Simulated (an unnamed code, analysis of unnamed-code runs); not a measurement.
## The vacancy V_Cl (F centre) in LiCl (Fm-3m) at charge −1

One charge state (−1) of a vacancy in LiCl (Fm-3m), run in a cell of 64 host atoms with 1 Cl taken out.

Calculated with the unnamed code; plane-wave PAW DFT, LDA; relaxation and single points of a defect supercell at fixed charge in a uniform background.

### Step 1. Set-up

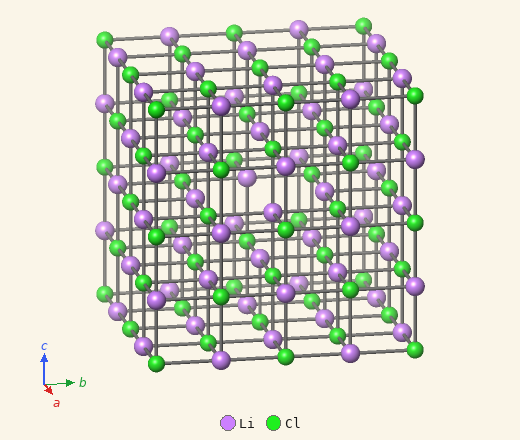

The cell as given, slightly off an axis (lithium purple, chlorine green). Some periodic images of atoms are drawn too.

The cell holds 63 atoms: 32 Li and 31 Cl. Its edges and angles: a = 9.929 Å, b = 9.929 Å, c = 9.929 Å, α = 90.0°, β = 90.0°, γ = 90.0°. It derives from LiCl (space group Fm-3m). Nearest the centre at fractional (0.250, 0.500, 0.500): Li27 at 2.48 Å, Li56 at 2.48 Å, Li25 at 2.48 Å, Li19 at 2.48 Å, Li12 at 2.48 Å, Li28 at 2.48 Å, Cl31 at 3.51 Å, Cl21 at 3.51 Å. The cell carries charge −1.

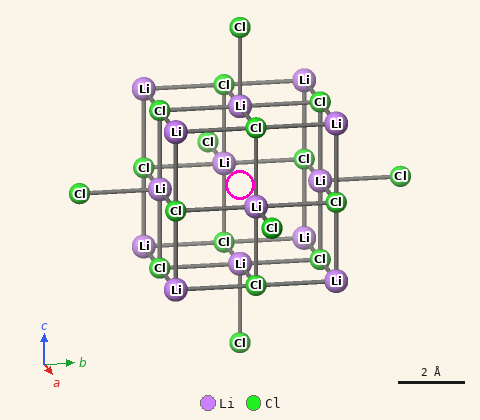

The atoms within 5 Å of the centre. A ring marks the centre wherever it is empty.

Screening for the image-charge correction: ε∞ = 3.15, ε0 = 9.36, computed on the host (DFPT, PBEsol, on the LDA cell), and a cell off the functional's own equilibrium shifts the ionic part.

The cell's shortest repeat is 9.9 Å.

### Step 2. Relaxation, LDA

Each atom starts 0.05 Å or so off its site in a random direction: a symmetric start keeps its symmetry, and would miss off-centre moves and Jahn–Teller distortions. Forces are taken at the zone centre alone. The cell holds 1 electron more than the neutral one, with a uniform background that keeps it neutral on the whole.

The input, qm1.relax_smeared/input.yaml:

```yaml
crystal:
  lattice:
    - [9.92897872, 0.0, 0.0]
    - [0.0, 9.92897872, 0.0]
    - [0.0, 0.0, 9.92897872]
  atoms:
    - { symbol: Li, position: [0.0, 0.0, 0.0] }
    - { symbol: Li, position: [0.0, 0.25, 0.25] }
    - { symbol: Li, position: [0.25, 0.0, 0.25] }
    - { symbol: Li, position: [0.25, 0.25, 0.0] }
    - { symbol: Cl, position: [0.0, 0.0, 0.25] }
    - { symbol: Cl, position: [0.0, 0.25, 0.0] }
    - { symbol: Cl, position: [0.25, 0.0, 0.0] }
    - { symbol: Cl, position: [0.25, 0.25, 0.25] }
    - { symbol: Li, position: [0.0, 0.0, 0.5] }
    - { symbol: Li, position: [0.0, 0.25, 0.75] }
    - { symbol: Li, position: [0.25, 0.0, 0.75] }
    - { symbol: Li, position: [0.25, 0.25, 0.5] }
    - { symbol: Cl, position: [0.0, 0.0, 0.75] }
    - { symbol: Cl, position: [0.0, 0.25, 0.5] }
    - { symbol: Cl, position: [0.25, 0.0, 0.5] }
    - { symbol: Cl, position: [0.25, 0.25, 0.75] }
    - { symbol: Li, position: [0.0, 0.5, 0.0] }
    - { symbol: Li, position: [0.0, 0.75, 0.25] }
    - { symbol: Li, position: [0.25, 0.5, 0.25] }
    - { symbol: Li, position: [0.25, 0.75, 0.0] }
    - { symbol: Cl, position: [0.0, 0.5, 0.25] }
    - { symbol: Cl, position: [0.0, 0.75, 0.0] }
    - { symbol: Cl, position: [0.25, 0.5, 0.0] }
    - { symbol: Cl, position: [0.25, 0.75, 0.25] }
    - { symbol: Li, position: [0.0, 0.5, 0.5] }
    - { symbol: Li, position: [0.0, 0.75, 0.75] }
    - { symbol: Li, position: [0.25, 0.5, 0.75] }
    - { symbol: Li, position: [0.25, 0.75, 0.5] }
    - { symbol: Cl, position: [0.0, 0.5, 0.75] }
    - { symbol: Cl, position: [0.0, 0.75, 0.5] }
    - { symbol: Cl, position: [0.25, 0.75, 0.75] }
    - { symbol: Li, position: [0.5, 0.0, 0.0] }
    - { symbol: Li, position: [0.5, 0.25, 0.25] }
    - { symbol: Li, position: [0.75, 0.0, 0.25] }
    - { symbol: Li, position: [0.75, 0.25, 0.0] }
    - { symbol: Cl, position: [0.5, 0.0, 0.25] }
    - { symbol: Cl, position: [0.5, 0.25, 0.0] }
    - { symbol: Cl, position: [0.75, 0.0, 0.0] }
    - { symbol: Cl, position: [0.75, 0.25, 0.25] }
    - { symbol: Li, position: [0.5, 0.0, 0.5] }
    - { symbol: Li, position: [0.5, 0.25, 0.75] }
    - { symbol: Li, position: [0.75, 0.0, 0.75] }
    - { symbol: Li, position: [0.75, 0.25, 0.5] }
    - { symbol: Cl, position: [0.5, 0.0, 0.75] }
    - { symbol: Cl, position: [0.5, 0.25, 0.5] }
    - { symbol: Cl, position: [0.75, 0.0, 0.5] }
    - { symbol: Cl, position: [0.75, 0.25, 0.75] }
    - { symbol: Li, position: [0.5, 0.5, 0.0] }
    - { symbol: Li, position: [0.5, 0.75, 0.25] }
    - { symbol: Li, position: [0.75, 0.5, 0.25] }
    - { symbol: Li, position: [0.75, 0.75, 0.0] }
    - { symbol: Cl, position: [0.5, 0.5, 0.25] }
    - { symbol: Cl, position: [0.5, 0.75, 0.0] }
    - { symbol: Cl, position: [0.75, 0.5, 0.0] }
    - { symbol: Cl, position: [0.75, 0.75, 0.25] }
    - { symbol: Li, position: [0.5, 0.5, 0.5] }
    - { symbol: Li, position: [0.5, 0.75, 0.75] }
    - { symbol: Li, position: [0.75, 0.5, 0.75] }
    - { symbol: Li, position: [0.75, 0.75, 0.5] }
    - { symbol: Cl, position: [0.5, 0.5, 0.75] }
    - { symbol: Cl, position: [0.5, 0.75, 0.5] }
    - { symbol: Cl, position: [0.75, 0.5, 0.5] }
    - { symbol: Cl, position: [0.75, 0.75, 0.75] }
  host:
    repeats: [2, 2, 2]
    atoms:
      - { symbol: Li, position: [0.0, 0.0, 0.0] }
      - { symbol: Li, position: [0.0, 0.5, 0.5] }
      # ... 6 more atoms of the perfect host
total_charge: -1
basis:
  ecutwfc: 420
  xc_grid: 2
hamiltonian:
  xc: lda
kpoints:
  mp_grid: { grid: [1, 1, 1] }
scf:
  occupations: { method: fermi_dirac, width: 0.01 }
  max_iter: 60
output:
  forces: true
  charged_corrections:
    epsilon: 3.15
    static_epsilon: 9.36
    defect_position: [0.25, 0.5, 0.5]
relax:
  f_tol: 0.01
  max_steps: 80
  random_displacement: { amplitude: 0.05, seed: 7307 }
checkpoint:
  write: "../qm1.relax_smeared.run"
  compress: false
  write_wavefunctions: true
  write_every: 100000
```

Run with:

```console
> dft run input.yaml --threads 4 --pin off --max-ram 7536MiB --backend cpu --events-out ev --progress --plain --runs-dir out
```

Numbers of over 12 decimals in the logs are rounded to 6 here.

Log:

```text
[... repeated set-up lines and file paths are left out, and long positions are rounded to six places ...]
Engine: dft, aarch64-unknown-linux-gnu
Pseudopotentials: kind: paw
Pseudopotential: Li, paw, valence charge 3, recommended cutoff 420 eV (normal), Li.paw
Pseudopotential: Cl, paw, valence charge 7, recommended cutoff 420 eV (normal), Cl.paw
Functional definition: SPW92
  exchange = slater_x
  correlation = pw_c
Crystal: 63 atoms, lattice volume = 978.845 Å³
Basis set: ecut = 420 eV, 19213 PW (Γ), exchange–correlation on 144×144×144 points (8 copies of the dense FFT grid, shifted against one another)
Bands: 220, of which v1, the nominal top of the filled ones, is band 157 counted from 1 (156 counted from 0)
Symmetry: 1 space group operations
k-points: 1
Non-local potential: Li, projectors of the file, l = 0: 3, l = 1: 2, l = 2: 1
Non-local potential: Cl, projectors of the file, l = 0: 2, l = 1: 2, l = 2: 2
PAW form: soft (Blöchl's): semilocal exchange-correlation on the pseudo side does not see the compensation charge
PAW frozen core: Cl, regenerated for the run's functional, and the local potential with it (the file was generated under x = pbe(κ = 0.804, μ = 0.219515), c = pbe(β = 0.066725))
PAW one-centre angular grid: Li, 110 points (default); XC on 64 Gauss nodes
PAW one-centre angular grid: Cl, 110 points (default); XC on 64 Gauss nodes
Initial density: superposition of atomic densities (neutral atoms scaled as one to the charged cell's electrons: chi_scale 0, normalization atom), corrected by the library's trained network
Initial wavefunctions: pseudopotential atomic-orbital guess
Functional: x = slater, c = lda
SCF iter   1: F=—  HF=-38928.239560 eV  |F-HF|=—  |Δ(HF+E_count)|=         —  Δρ=1.15e-2  dr2=4.98e0  ethr=1.77e-3  ⟨swp⟩=11.0  Hψ=1313  notcnv=0  defer=23
preconditioner: auto → Resta (q_TF=auto, 2.257 Å⁻¹)  ε∞=3.1  [insulator: Δε(μ)=2.830 eV  Ē_g=12.913 eV  σ=0.010 eV  W_gap=1.00  n_scr=178 (ndim 8)  ℏωp=18.8 eV  f_vac=0.000  D(μ)=0.00/eV (n_scr^D=0)  ε∞_Penn≈3.1]
SCF iter   2: F=—  HF=-38926.989292 eV  |F-HF|=—  |Δ(HF+E_count)|=    1.25e0  Δρ=6.30e-3  dr2=1.47e0  ethr=1.59e-3  ⟨swp⟩=2.0  Hψ=258  notcnv=0  defer=57
SCF iter   3: F=—  HF=-38926.463391 eV  |F-HF|=—  |Δ(HF+E_count)|=   5.26e-1  Δρ=1.23e-3  dr2=2.81e-2  ethr=4.67e-4  ⟨swp⟩=3.0  Hψ=260  notcnv=0  defer=58
SCF iter   4: F=—  HF=-38926.456015 eV  |F-HF|=—  |Δ(HF+E_count)|=   7.38e-3  Δρ=3.73e-4  dr2=2.67e-3  ethr=8.95e-6  ⟨swp⟩=3.0  Hψ=331  notcnv=0  defer=58
SCF iter   5: F=—  HF=-38926.455302 eV  |F-HF|=—  |Δ(HF+E_count)|=   7.12e-4  Δρ=8.89e-5  dr2=1.96e-4  ethr=8.50e-7  ⟨swp⟩=2.0  Hψ=261  notcnv=0  defer=58
SCF iter   6: F=—  HF=-38926.456126 eV  |F-HF|=—  |Δ(HF+E_count)|=   8.24e-4  Δρ=2.76e-5  dr2=1.49e-5  ethr=6.25e-8  ⟨swp⟩=2.0  Hψ=256  notcnv=0  defer=58
SCF iter   7: F=-38926.456122 eV  HF=-38926.456122 eV  |F-HF|=3.34e-7  |Δ(HF+E_count)|=   4.06e-6  Δρ=4.80e-6  dr2=5.41e-7  ethr=7.96e-10  ⟨swp⟩=5.0  Hψ=633  notcnv=0
SCF 1 converged in 7 iterations: F = -38926.456122 eV  dr2 = 5.41e-7
  greatest PAW one-centre occupation: 1.000 electrons in one spin orbital (limit 2), on the Li atom at site 8 (counted from 0), in its partial waves of l = 0
relax step   1: F+E_penalty+E_count = -38926.45612203 eV  Δ(F+E_penalty+E_count) = +0.000e0 eV  max|allowed force component| = 4.927e-1 eV/Å  Δτ_max = 0.0000 Å  (7 SCF iters, dr2 threshold 2.50e-6 eV, accepted)
[... the SCF cycles and remarks between the steps are left out from here to the last step ...]
relax step   2: F+E_penalty+E_count = -38926.91968675 eV  Δ(F+E_penalty+E_count) = -4.636e-1 eV  max|allowed force component| = 2.941e-1 eV/Å  Δτ_max = 0.1788 Å  (5 SCF iters, dr2 threshold 1.52e-5 eV, accepted)
relax step   3: F+E_penalty+E_count = -38927.11467053 eV  Δ(F+E_penalty+E_count) = -1.950e-1 eV  max|allowed force component| = 9.477e-2 eV/Å  Δτ_max = 0.1954 Å  (6 SCF iters, dr2 threshold 5.41e-6 eV, accepted)
relax step   4: F+E_penalty+E_count = -38927.14879491 eV  Δ(F+E_penalty+E_count) = -3.412e-2 eV  max|allowed force component| = 1.025e-2 eV/Å  Δτ_max = 0.0629 Å  (5 SCF iters, dr2 threshold 9.33e-7 eV, accepted)
SCF iter   1: F=—  HF=-38927.148531 eV  |F-HF|=—  |Δ(HF+E_count)|=         —  Δρ=3.08e-4  dr2=9.25e-4  ethr=4.31e-6  ⟨swp⟩=6.0  Hψ=585  notcnv=0  defer=59
SCF iter   2: F=—  HF=-38927.148402 eV  |F-HF|=—  |Δ(HF+E_count)|=   1.29e-4  Δρ=1.60e-4  dr2=2.33e-4  ethr=2.94e-7  ⟨swp⟩=2.0  Hψ=254  notcnv=0  defer=59
SCF iter   3: F=—  HF=-38927.148328 eV  |F-HF|=—  |Δ(HF+E_count)|=   7.48e-5  Δρ=1.83e-5  dr2=4.88e-6  ethr=7.43e-8  ⟨swp⟩=2.0  Hψ=292  notcnv=0  defer=59
SCF iter   4: F=—  HF=-38927.149280 eV  |F-HF|=—  |Δ(HF+E_count)|=   9.52e-4  Δρ=4.97e-6  dr2=1.95e-7  ethr=1.56e-9  ⟨swp⟩=2.0  Hψ=292  notcnv=0  defer=59
SCF iter   5: F=-38927.149280 eV  HF=-38927.149280 eV  |F-HF|=5.47e-9  |Δ(HF+E_count)|=   5.07e-8  Δρ=1.01e-6  dr2=1.23e-8  ethr=3.18e-11  ⟨swp⟩=4.0  Hψ=513  notcnv=0
SCF 5 converged in 5 iterations: F = -38927.149280 eV  dr2 = 1.23e-8
relax step   5: F+E_penalty+E_count = -38927.14927983 eV  Δ(F+E_penalty+E_count) = -4.849e-4 eV  max|allowed force component| = 4.004e-3 eV/Å  Δτ_max = 0.0161 Å  (5 SCF iters, accepted)
NSCF: frozen V_eff on 1 k-points
the band table was solved once a step of the walk had ended and its energy, with any forces and stress, was formed, with the checks that follow a solve (1064 applications of the Hamiltonian). They found nothing against the state; [...]
SCF converged after 5 iterations
Free energy (F): -38927.149280 eV
Harris-Foulkes:  -38927.149280 eV  (|F-HF|=5.47e-9)
Internal energy: -38927.149280 eV  (E = F + TS)
E sigma→0 (E₀):  -38927.149280 eV
Fermi energy:    7.585005 eV
--- Per-component energies (eV) ---
  E_band       = -3104.052305
  E_kinetic    = 5750.783660
  E_local      = -9851.506217  (includes V_loc(G=0)·N_el)
  E_nonlocal   = -115.596719
  E_hartree    = 2842.427383
  E_xc         = -3660.787429
  E_vxc        = -4257.297554  (∫ρ·V_xc dr)
  E_paw        = -19978.995779  (= ΣΔE_a)
  E_vpaw       = -315.293519  (= ΣTr[D̂ρ^β])
  E_aug_tail   = 0.003568  (compensation charges beyond the density's cutoff)
  E_ewald      = -13919.382990
  E_core_change = 5.905244  (= ΣΔE_core)
  E_smearing   = -0.000000  (= −TS)
  E_closure    = -0.000000  (closes the sum)
  E_deformation_potential = -12.326512  (in the stress; not in F)
  Σ components = -38927.149280   (vs F -38927.149280, Δ=0.00e0)
--- Forces (eV/Å), atoms counted from 1 ---
  atom   1  Li    -0.00005001    -0.00010596    -0.00011265
  atom   2  Li    -0.00077086    -0.00081866    -0.00078576
  [... 9 atoms left out ...]
  atom  12  Li     0.00017029     0.00194491    -0.00005271
  [... 6 atoms left out ...]
  atom  19  Li    -0.00016087    -0.00019690     0.00339458
  [... 1 atom left out ...]
  atom  21  Cl     0.00067281    -0.00005297     0.00092587
  [... 2 atoms left out ...]
  atom  24  Cl     0.00013609    -0.00065989     0.00113676
  atom  25  Li     0.00322896    -0.00031844     0.00010849
  [... 1 atom left out ...]
  atom  27  Li     0.00008869    -0.00023691    -0.00307610
  atom  28  Li    -0.00023361    -0.00400545     0.00012090
  [... 2 atoms left out ...]
  atom  31  Cl     0.00020970    -0.00068660    -0.00105125
  [... 24 atoms left out ...]
  atom  56  Li    -0.00263655    -0.00026651    -0.00041280
  [... 3 atoms left out ...]
  atom  60  Cl    -0.00073068     0.00009449    -0.00090199
  [... 3 atoms left out ...]
  max |Σ_I F_I| component: 6.34e-5 eV/Å
--- Charged-cell corrections in eV (Makov–Payne, q = -1.000 e, ε = 9.360) ---
  F (periodic)     = -38927.149280  (uncorrected; the corrections below are reported, never added to it)
  E_corr1          = +0.219809  (monopole, q²α_M/2εL)
  F Makov-Payne    = -38926.929470  (F + E_corr1; no measured alignment; for a localised charge, not one spread in a band: unchecked)
  no potential alignment in this run, which stands beside a crystal: run the host's input off dft write-host-input, and read the two finished runs by dft place-levels (neither reads a slab, a wire or a sheet, whose cell leaves a vacuum)
--- Band table (eV) ---
  k-point 0: bands = ["-40.2556", "-40.2538", "-40.2537", "-40.2537", [... 212 left out ...] "12.0791", "12.0792", "12.1312", "12.1313"]
--- Relaxed structure (5 steps of the walk, 5 accepted, 0 SCFs on fresh bases) ---
  F+E_penalty+E_count = -38927.14927983 eV   max|allowed force component| = 4.004e-3 eV/Å
  atoms:
    - { symbol: Li, position: [0.002253, 0.000464, -0.000518] }
    - { symbol: Li, position: [0.002003, 0.252240, 0.251256] }
    [... 9 atoms left out ...]
    - { symbol: Li, position: [0.250188, 0.281060, 0.499472] }
    [... 6 atoms left out ...]
    - { symbol: Li, position: [0.250216, 0.500502, 0.279783] }
    [... 1 atom left out ...]
    - { symbol: Cl, position: [-0.000488, 0.500459, 0.248754] }
    [... 2 atoms left out ...]
    - { symbol: Cl, position: [0.250204, 0.751154, 0.248727] }
    - { symbol: Li, position: [0.030547, 0.500526, 0.499460] }
    [... 1 atom left out ...]
    - { symbol: Li, position: [0.250183, 0.500505, 0.719114] }
    - { symbol: Li, position: [0.250207, 0.720281, 0.499457] }
    [... 2 atoms left out ...]
    - { symbol: Cl, position: [0.250190, 0.751148, 0.750212] }
    [... 24 atoms left out ...]
    - { symbol: Li, position: [0.469749, 0.500490, 0.499504] }
    [... 3 atoms left out ...]
    - { symbol: Cl, position: [0.500906, 0.500427, 0.750180] }
    [... 3 atoms left out ...]
```

Elapsed: 22 s, on 4 threads of Arm Neoverse V1, shared host; peak memory 0.92 GiB; 82 s of CPU time.

Step by step:

```csv
step,energy less that of the first step (eV),largest force component (eV/Å)
1,0.0000,0.4927
2,-0.4636,0.2941
3,-0.6585,0.0948
4,-0.6927,0.0103
5,-0.6932,0.0040
```

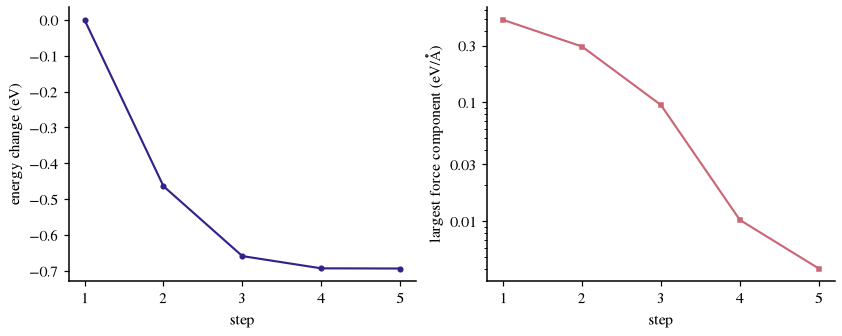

Energy and largest force along the relaxation.

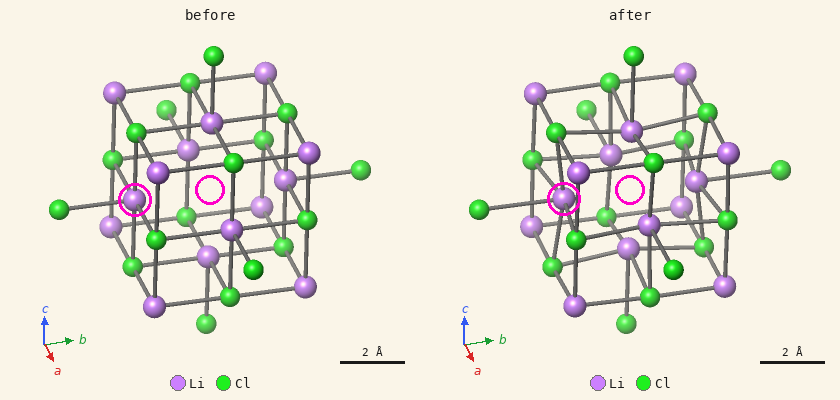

Before and after: the atoms that start within 5 Å of the centre. Li12, which moves most, is ringed if it is among them. A ring with no atom in it marks the empty centre.

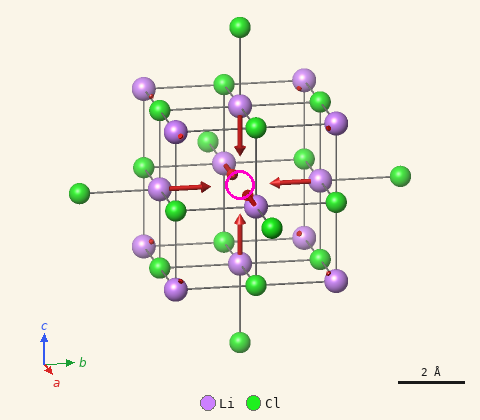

Displacements in the relaxation from the typed sites near the centre, exaggerated, the mean shift taken out; the longest in the cell stands for 0.30 Å. A ring marks the centre wherever it is empty.

The atoms that moved most (Å, from the sites as typed, ahead of the random displacement, the mean shift of all atoms taken out):

```csv
atom,dx,dy,dz,length
Li12,0.000,0.304,0.000,0.304
Li56,-0.302,0.000,0.000,0.302
Li27,0.000,0.001,-0.301,0.301
Li25,0.301,0.001,0.000,0.301
Li19,0.000,0.001,0.301,0.301
Li28,0.000,-0.300,0.000,0.300
Li59,0.000,-0.049,0.000,0.049
Li58,0.000,0.000,-0.049,0.049
```

The largest force component ends at 0.0040 eV/Å, within the tolerance of 0.01 eV/Å. The energy fell by 0.69 eV, counted from the randomly displaced start.

Neighbours of the ideal centre at the end:

```csv
atom,distance (Å)
Li12,2.174
Li27,2.176
Li25,2.179
Li56,2.182
Li19,2.187
Li28,2.187
Cl16,3.513
Cl29,3.515
Cl14,3.515
Cl60,3.518
Cl45,3.518
Cl31,3.520
Cl8,3.521
Cl30,3.522
Cl21,3.523
Cl61,3.525
```

[end of part 1 of 2]

[Logs are printed without paths, hosts, clocks, repeated set-up lines and the standing remarks that a program may print on its own settings, such as how far it seeks lower states.]

[Hosts, paths, dates, database ids (printed as entryN), source tags and the programs' standing remarks are cut or masked in the printed files.]

[A defect's name tells the site on which it was built; relaxed atoms can leave that site.]

[For some hosts the program warned that the k-mesh of the response run may be too coarse for force constants and the static dielectric constant; such warnings are not shown here.]
